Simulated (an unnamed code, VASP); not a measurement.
**Cross-check of ZrO2 between VASP and the unnamed code**

One calculation is typed for both programs; each brings its own data sets and cutoff. How far apart do they land?

Method: plane waves, with VASP 6.6.1 beside it; relaxation of cell and atoms at PBE with D3(BJ), in the unnamed code.

## 1. Set-up

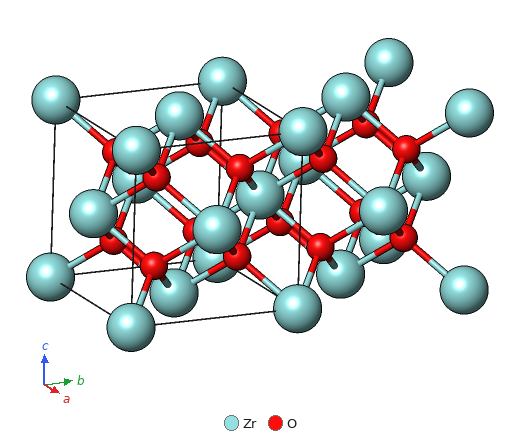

The cell as given, slightly off an axis (zirconium light teal, oxygen red). 1×2×1 cells are drawn. This picture shows the conventional cell, with its axes. Some periodic images of atoms are drawn too.

Coordinates:

```
Zr O
1.0
     0.00000    2.54500    2.54500
     2.54500    0.00000    2.54500
     2.54500    2.54500    0.00000
Zr O
1 2
Direct
  0.00000 0.00000 0.00000
  0.25000 0.25000 0.25000
  0.75000 0.75000 0.75000
```

## 2. VASP: relaxation of cell and atoms, PBE with D3(BJ)

The relaxed volume is the usual yardstick between codes: its relative difference is about their pressure difference at one cell divided by the bulk modulus.

Lines of VASP's logs that name or quote its potential files are left out.

The input, INCAR:

```
SYSTEM = ZrO2
PREC = Accurate
ENCUT = 560
EDIFF = 1E-06
NELM = 100
ISMEAR = -1
SIGMA = 0.05
LREAL = .FALSE.
ALGO = Normal
GGA = PE
IVDW = 12
NBANDS = 18
LORBIT = 11
LWAVE = .FALSE.
LCHARG = .FALSE.
KPAR = 2
IBRION = 2
NSW = 60
ISIF = 3
EDIFFG = -0.01
```

The input, POSCAR:

```
ZrO2
1.0
    0.0000000000      2.5450000000      2.5450000000
    2.5450000000      0.0000000000      2.5450000000
    2.5450000000      2.5450000000      0.0000000000
Zr O
1 2
Direct
    0.0000000000      0.0000000000      0.0000000000
    0.2500000000      0.2500000000      0.2500000000
    0.7500000000      0.7500000000      0.7500000000
```

The input, KPOINTS:

```
Automatic mesh
0
Gamma
8 8 8
0 0 0
```

Potentials, in the order of the species: Zr_sv and O (PBE family, release 64).

On the command line:

```
$ mpirun -np 2 vasp_std
```

Numbers of over 12 decimals in the logs are rounded to 6 here.

The program printed:

```text
[banner, memory and clock lines left out]
running    2 mpi-ranks, on    1 nodes
 distrk:  each k-point on    1 cores,    2 groups
 distr:  one band on    1 cores,    1 groups

 POSCAR found type information on POSCAR ZrO
 POSCAR found :  2 types and       3 ions
 LDA part: xc-table for (Slater+PW92), standard interpolation
 POSCAR, INCAR and KPOINTS ok, starting setup
 FFT: planning ... GRIDC
 FFT: planning ... GRID_SOFT
 FFT: planning ... GRID
 WAVECAR not read
 entering main loop
       N       E                     dE             d eps       ncg     rms          rms(c)
DAV:   1     0.193132304004E+03    0.19313E+03   -0.15033E+04  1044   0.144E+03
DAV:   2    -0.249687342571E+02   -0.21810E+03   -0.21220E+03  1280   0.370E+02
DAV:   3    -0.345593367828E+02   -0.95906E+01   -0.95515E+01  1402   0.742E+01
DAV:   4    -0.348984526549E+02   -0.33912E+00   -0.33889E+00  1460   0.106E+01
DAV:   5    -0.349034325933E+02   -0.49799E-02   -0.49798E-02  1304   0.132E+00    0.242E+01
DAV:   6    -0.286259337788E+02    0.62775E+01   -0.25662E+01  1100   0.418E+01    0.851E+00
DAV:   7    -0.285907652349E+02    0.35169E-01   -0.13232E+00  1404   0.830E+00    0.664E+00
DAV:   8    -0.285634437510E+02    0.27321E-01   -0.21033E-01  1100   0.451E+00    0.746E-01
DAV:   9    -0.285606297259E+02    0.28140E-02   -0.23087E-02  1300   0.110E+00    0.408E-01
DAV:  10    -0.285620368455E+02   -0.14071E-02   -0.49471E-03  1128   0.720E-01    0.215E-01
DAV:  11    -0.285620686945E+02   -0.31849E-04   -0.17385E-03  1070   0.390E-01    0.196E-01
DAV:  12    -0.285619645942E+02    0.10410E-03   -0.33963E-04  1142   0.170E-01    0.118E-02
DAV:  13    -0.285619658938E+02   -0.12996E-05   -0.11123E-05  1320   0.289E-02    0.972E-03
DAV:  14    -0.285619660424E+02   -0.14860E-06   -0.23404E-06   958   0.116E-02
   1 F= -.29362989E+02 E0= -.29362989E+02  d E =-.293630E+02
 curvature:   0.00 expect dE= 0.000E+00 dE for cont linesearch  0.000E+00
 trial: gam= 0.00000 g(F)=  0.745E-48 g(S)=  0.382E-04 ort = 0.000E+00 (trialstep = 0.100E+01)
 search vector abs. value=  0.382E-04
 reached required accuracy - stopping structural energy minimisation
```

Parts of OUTCAR (step 2):

```text
ion  position               nearest neighbor table
   1  0.000  0.000  0.000-   3 2.20   3 2.20   3 2.20   2 2.20   3 2.20   2 2.20   2 2.20   2 2.20

  LATTYP: Found a face centered cubic cell.
 ALAT       =     5.0900000000

 Subroutine GETGRP returns: Found 48 space group operations
 (whereof 48 operations were pure point group operations)

The static configuration has the point symmetry O_h .

 Found     29 irreducible k-points:

   k-points           NKPTS =     29   k-points in BZ     NKDIM =     29   number of bands    NBANDS=     18

   dimension x,y,z NGX =    28 NGY =   28 NGZ =   28
   dimension x,y,z NGXF=    56 NGYF=   56 NGZF=   56

   ENCUT  =  560.0 eV  41.16 Ry    6.42 a.u.   6.94  6.94  6.94*2*pi/ulx,y,z

   NELECT =      24.0000    total number of electrons

 k-points in reciprocal lattice and weights: Automatic mesh
   0.00000000  0.00000000  0.00000000       0.002
   0.12500000  0.00000000  0.00000000       0.016
   0.25000000  0.00000000  0.00000000       0.016
   0.37500000  0.00000000  0.00000000       0.016
   0.50000000  0.00000000  0.00000000       0.008
   0.12500000  0.12500000  0.00000000       0.012
   0.25000000  0.12500000  0.00000000       0.047
   0.37500000  0.12500000  0.00000000       0.047
   0.50000000  0.12500000  0.00000000       0.047
[...]
-0.37500000  0.50000000  0.12500000       0.023
  -0.25000000  0.50000000  0.25000000       0.012

 average (electrostatic) potential at core
       1 -75.8499       2 -66.5238       3 -66.5238

 E-fermi :   8.1958

 k-point     1 :       0.0000    0.0000    0.0000
  band No.  band energies     occupation
    ...
      8       1.9921      2.00000
      9       1.9921      2.00000
     10       6.6919      2.00000
     11       6.6919      2.00000
     12       6.6919      2.00000
     13      10.5748      0.00000
     14      10.5748      0.00000
     15      13.8027      0.00000
     16      16.5906      0.00000
     17      16.5906      0.00000
    ...

 k-point     2 :       0.1250    0.0000    0.0000
  band No.  band energies     occupation
    ...
      8       2.1424      2.00000
      9       2.4105      2.00000
     10       6.3242      2.00000
     11       6.4130      2.00000
     12       6.4130      2.00000
     13      10.8606      0.00000
     14      10.8606      0.00000
     15      14.2701      0.00000
     16      16.0763      0.00000
     17      16.3636      0.00000
    ...

 k-point     3 :       0.2500    0.0000    0.0000
  band No.  band energies     occupation
    ...
      8       2.5113      2.00000
      9       3.3972      2.00000
     10       5.5909      2.00000
     11       5.9236      2.00000
     12       5.9236      2.00000
     13      11.2715      0.00000
     14      11.2715      0.00000
     15      14.0461      0.00000
     16      15.9376      0.00000
     17      15.9376      0.00000
    ...

 Edisp (eV)   -0.80102

  Total      -0.02812    -0.02812    -0.02812     0.00000     0.00000    -0.00000
  in kB      -1.36664    -1.36664    -1.36664     0.00000     0.00000    -0.00000
  external pressure =       -1.37 kB  Pullay stress =        0.00 kB

  energy-cutoff  :      560.00
  volume of cell :       32.97
      direct lattice vectors                 reciprocal lattice vectors
     0.000000000  2.545000000  2.545000000    -0.196463654  0.196463654  0.196463654
     2.545000000  0.000000000  2.545000000     0.196463654 -0.196463654  0.196463654
     2.545000000  2.545000000  0.000000000     0.196463654  0.196463654 -0.196463654

 POSITION                                       TOTAL-FORCE (eV/Angst)
 -----------------------------------------------------------------------------------
      0.00000      0.00000      0.00000        -0.000000     -0.000000      0.000000
      1.27250      1.27250      1.27250        -0.000000     -0.000000     -0.000000
      3.81750      3.81750      3.81750         0.000000      0.000000      0.000000
 -----------------------------------------------------------------------------------
    total drift:                                0.000000      0.000000      0.000000

  FREE ENERGIE OF THE ION-ELECTRON SYSTEM (eV)
  ---------------------------------------------------
  free  energy   TOTEN  =       -29.3629894430 eV

  energy  without entropy=      -29.3629894430  energy(sigma->0) =      -29.36298944

 reached required accuracy - stopping structural energy minimisation

 total charge
# of ion       s       p       d       tot
------------------------------------------
    1        2.169   6.052   1.306   9.527
    2        1.562   3.539   0.000   5.101
    3        1.562   3.539   0.000   5.101
--------------------------------------------------
tot          5.292  13.131   1.306  19.729

[... 3 further parts left out ...]
```

CONTCAR:

```
ZrO2
   1.00000000000000
     0.0000000000000000    2.5449999999999999    2.5449999999999999
     2.5449999999999999    0.0000000000000000    2.5449999999999999
     2.5449999999999999    2.5449999999999999    0.0000000000000000
  Zr              O
     1     2
Direct
     0.0000000000000000    0.0000000000000000    0.0000000000000000
     0.2500000000000000    0.2500000000000000    0.2500000000000000
     0.7500000000000000    0.7500000000000000    0.7500000000000000
```

## 3. The unnamed code: relaxation of cell and atoms, PBE with D3(BJ)

The unnamed code runs on its default PAW (the set named soft_2) files.

The same cell, functional, mesh and smearing now go to the unnamed code, which takes its cutoff from its data sets.

The input, input.yaml:

```yaml
crystal:
  lattice:
    - [0.0, 2.545, 2.545]
    - [2.545, 0.0, 2.545]
    - [2.545, 2.545, 0.0]
  atoms:
    - { symbol: Zr, position: [0.0, 0.0, 0.0] }
    - { symbol: O, position: [0.25, 0.25, 0.25] }
    - { symbol: O, position: [0.75, 0.75, 0.75] }
hamiltonian:
  xc: pbe
  pseudopotentials: { kind: paw }
  dispersion: d3bj
kpoints:
  mp_grid: { grid: [8, 8, 8] }
scf:
  occupations: { method: fermi_dirac, width: 0.05 }
relax:
  f_tol: 0.01
  max_steps: 60
  cell: { stress_tol: 0.05 }
output:
  forces: true
  stress: true
```

On the command line:

```
$ dft run input.yaml --threads 4 --pin off --max-ram 9216MiB --backend cpu --events-out ev --progress --plain --runs-dir out
```

The program printed:

```text
Engine: dft, aarch64-unknown-linux-gnu
Pseudopotentials: kind: paw
Pseudopotential: Zr, paw, valence charge 12, recommended cutoff 420 eV (normal), Zr.paw
Pseudopotential: O, paw, valence charge 6, recommended cutoff 420 eV (normal), O.paw
Functional definition: PBE
  parameter kappa = 0.804
  parameter beta = 0.066725
  exchange = pbe_x(kappa = kappa, mu = beta*pi^2/3)
  correlation = pbe_c(beta = beta)
Crystal: 3 atoms, lattice volume = 32.968 Å³
Basis set: ecut = 420 eV, 645 PW (Γ), exchange–correlation on 50×50×50 points (8 copies of the dense FFT grid, shifted against one another)
Bands: 16, of which v1, the nominal top of the filled ones, is band 12 counted from 1 (11 counted from 0)
Symmetry: 48 space group operations
Space group: Fm-3m (ITA 225), of the structure as read, at distance tolerance 3.2e-5 Å
k-points: 29 of 512
Non-local potential: Zr, projectors of the file, l = 0: 3, l = 1: 2, l = 2: 2, l = 3: 2
Non-local potential: O, projectors of the file, l = 0: 2, l = 1: 2, l = 2: 1
PAW form: soft (Blöchl's): semilocal exchange-correlation on the pseudo side does not see the compensation charge
PAW one-centre angular grid: Zr, 590 points (default); XC on 64 Gauss nodes
PAW one-centre angular grid: O, 110 points (default); XC on 64 Gauss nodes
Initial density: superposition of atomic densities (neutral atoms: chi_scale 0, normalization atom), corrected by the library's trained network
Initial wavefunctions: pseudopotential atomic-orbital guess
Functional: x = pbe(κ = 0.804, μ = 0.219515), c = pbe(β = 0.066725)
SCF iter   1: F=—  HF=-5324.615902 eV  |F-HF|=—  |Δ(HF+E_count)|=         —  Δρ=2.22e-3  dr2=1.10e-3  ethr=1.77e-3  ⟨swp⟩=5.5  Hψ=2151  notcnv=0
preconditioner: auto → none  [insulator: Δε(μ)=3.392 eV  Ē_g=17.266 eV  σ=0.050 eV  W_gap=1.00  n_scr=14 (ndim 8)  ℏωp=30.3 eV  f_vac=0.022  D(μ)=0.00/eV (n_scr^D=0)  ε∞_Penn≈4.1]
SCF iter   2: F=—  HF=-5324.615765 eV  |F-HF|=—  |Δ(HF+E_count)|=   1.37e-4  Δρ=1.54e-3  dr2=6.12e-4  ethr=4.58e-6  ⟨swp⟩=2.0  Hψ=1081  notcnv=0
SCF iter   3: F=—  HF=-5324.615646 eV  |F-HF|=—  |Δ(HF+E_count)|=   1.19e-4  Δρ=5.86e-4  dr2=1.75e-5  ethr=2.55e-6  ⟨swp⟩=2.0  Hψ=636  notcnv=0
SCF iter   4: F=—  HF=-5324.615812 eV  |F-HF|=—  |Δ(HF+E_count)|=   1.66e-4  Δρ=1.63e-4  dr2=1.49e-6  ethr=7.31e-8  ⟨swp⟩=2.0  Hψ=741  notcnv=0
iter 5 did not close the SCF: its close was put off for the readings that it lacked (scf_convergence_deferred on its scf_iter line)
SCF iter   5: F=-5324.615819 eV  HF=-5324.615819 eV  |F-HF|=4.28e-8  |Δ(HF+E_count)|=   7.14e-6  Δρ=1.35e-5  dr2=1.86e-8  ethr=6.21e-9  ⟨swp⟩=2.0  Hψ=812  notcnv=0
SCF iter   6: F=-5324.615819 eV  HF=-5324.615819 eV  |F-HF|=7.69e-10  |Δ(HF+E_count)|=   5.12e-8  Δρ=2.43e-6  dr2=1.29e-9  ethr=7.75e-11  ⟨swp⟩=2.0  Hψ=1662  notcnv=0
SCF 1 converged in 6 iterations: F = -5324.615819 eV  dr2 = 1.29e-9
  greatest PAW one-centre occupation: 0.995 electrons in one spin orbital (limit 2), on the Zr atom at site 0 (counted from 0), in its partial waves of l = 0
relax step   1: F+E_penalty+E_count = -5324.61581914 eV  Δ(F+E_penalty+E_count) = +0.000e0 eV  max|allowed force component| = 3.469e-18 eV/Å  Δτ_max = 0.0000 Å  P = -0.349 GPa  Ω = 32.968 Å³  (6 SCF iters, dr2 threshold 1.00e-7 eV, accepted)
[...]
relax step   2: F+E_penalty+E_count = -5324.61610164 eV  Δ(F+E_penalty+E_count) = -2.825e-4 eV  max|allowed force component| = 9.059e-18 eV/Å  Δτ_max = 0.0000 Å  P = +0.066 GPa  Ω = 32.914 Å³  energy of the carried Pulay correction = +2.345e-4 eV  (4 SCF iters, dr2 threshold 3.00e-7 eV, accepted)
[...]
relax step   3: F+E_penalty+E_count = -5324.61606612 eV  Δ(F+E_penalty+E_count) = +3.552e-5 eV  max|allowed force component| = 6.168e-18 eV/Å  Δτ_max = 0.0000 Å  P = +0.000 GPa  Ω = 32.922 Å³  energy of the carried Pulay correction = +1.972e-4 eV  (3 SCF iters, dr2 threshold 1.09e-8 eV, accepted)
[...]
relax step   4: F+E_penalty+E_count = -5324.61582652 eV  Δ(F+E_penalty+E_count) = +2.396e-4 eV  max|allowed force component| = 7.324e-18 eV/Å  Δτ_max = 0.0000 Å  P = -0.010 GPa  Ω = 32.922 Å³  stress off target by 1.02e-2 GPa  SCF on the basis re-selected at this cell (its energy is not comparable with the rows above)  (5 SCF iters)
basis re-selected at this cell: Δ(F+E_penalty+E_count) = +2.396e-4 eV, ΔP = -0.010 GPa vs the last step (what re-selecting the basis moved, of the pressure what is left beyond the Pulay correction that the steps carried, after the strain that the cell walked since its last selection, with what the two solves' SCF thresholds leave and, on support functions, any second-order correction that the steps lacked; it is no m [...]
SCF converged after 5 iterations
Free energy (F): -5324.615827 eV
Harris-Foulkes:  -5324.615827 eV  (|F-HF|=9.09e-12)
Internal energy: -5324.615827 eV  (E = F + TS)
E sigma→0 (E₀):  -5324.615827 eV
Fermi energy:    13.876005 eV
--- Per-component energies (eV) ---
  E_band       = -60.295047
  E_kinetic    = 688.122776
  E_local      = -1138.954763  (includes V_loc(G=0)·N_el)
  E_nonlocal   = 171.155544
  E_hartree    = 376.232508
  E_xc         = -312.164752
  E_vxc        = -383.118928  (∫ρ·V_xc dr)
  E_paw        = -3268.862020  (= ΣΔE_a)
  E_vpaw       = -149.969723  (= ΣTr[D̂ρ^β])
  E_aug_tail   = 0.005025  (compensation charges beyond the density's cutoff)
  E_ewald      = -1839.347742
  E_disp       = -0.802401  (pairwise vdW)
  E_smearing   = -0.000000  (= −TS)
  E_closure    = 0.000000  (closes the sum)
  Σ components = -5324.615827   (vs F -5324.615827, Δ=0.00e0)
--- Forces (eV/Å), atoms counted from 1 ---
  atom   1  Zr    -0.00000000     0.00000000     0.00000000
  atom   2  O      0.00000000     0.00000000    -0.00000000
  atom   3  O      0.00000000    -0.00000000    -0.00000000
  max |Σ_I F_I| component: 8.10e-18 eV/Å
--- Stress (GPa, compression-positive) ---
       -0.010229      -0.000000      -0.000000
       -0.000000      -0.010229      -0.000000
       -0.000000       0.000000      -0.010229
  P = ⅓ Tr σ = -0.0102 GPa (-0.102 kbar)
--- Relaxed structure (3 steps of the walk, 3 accepted, 1 SCFs on fresh bases) ---
  F+E_penalty+E_count = -5324.61582652 eV   max|allowed force component| = 7.324e-18 eV/Å   (the final SCF, on the basis selected at the relaxed cell)
  cell:  # Å, volume = 32.9224 Å³
    - [0, 2.543825, 2.543825]
    - [2.543825, 0, 2.543825]
    - [2.543825, 2.543825, 0]
  atoms:
    - { symbol: Zr, position: [0, 0, 0] }
    - { symbol: O, position: [0.25, 0.25, 0.25] }
    - { symbol: O, position: [0.75, 0.75, 0.75] }
```

The job ended after 0.98 s (4 threads of Arm Neoverse V2, shared host; peak memory 0.31 GiB).

## 4. Side by side

Known differences besides the PAW data sets themselves: both relaxations stop at a tolerance, which leaves soft axes loose, and VASP keeps its plane-wave basis; the cutoff is 420 eV in the unnamed code and 560 eV in VASP; VASP leaves aspherical gradient terms in its spheres out (LASPH is not set), the unnamed code keeps them; the unnamed code adds a Pulay correction to the stress that steers its cell, VASP none. Total energies have different zeros and are not compared.

Compared:

```
                                         quantity  unnamed  VASP  difference
                                      volume (Å³)   32.92  32.97     -0.14 %
edge a after relaxation, in the typed setting (Å)   3.598  3.599     -0.05 %
```

The walks stopped with -0.01 GPa left in the unnamed code and -0.14 GPa in VASP; each walk ends within a tolerance, so the volume difference is uncertain by about these residues over the bulk modulus, most in soft cells.

## 5. Results

| Item | Value |
| --- | --- |
| difference in volume (relaxation of cell and atoms, PBE with D3(BJ)) | -0.14 % |

**Reading.** The difference in volume is -0.14 % (relaxation of cell and atoms, PBE with D3(BJ)), within the 1.2 % picked in this series as the mark of a large difference, as far as the stopping tolerances let one tell. Differences of this kind measure data sets and numerical settings, not the functional's error against experiment.

[Lines on the potential files, build, host, timing and source positions are cut from VASP's logs without a mark.]

[Logs are printed without paths, hosts, clocks, repeated set-up lines and the standing remarks that a program may print on its own settings, such as how far it seeks lower states.]

[Hosts, paths, dates, database ids (printed as entryN), source tags and the programs' standing remarks are cut or masked in the printed files.]
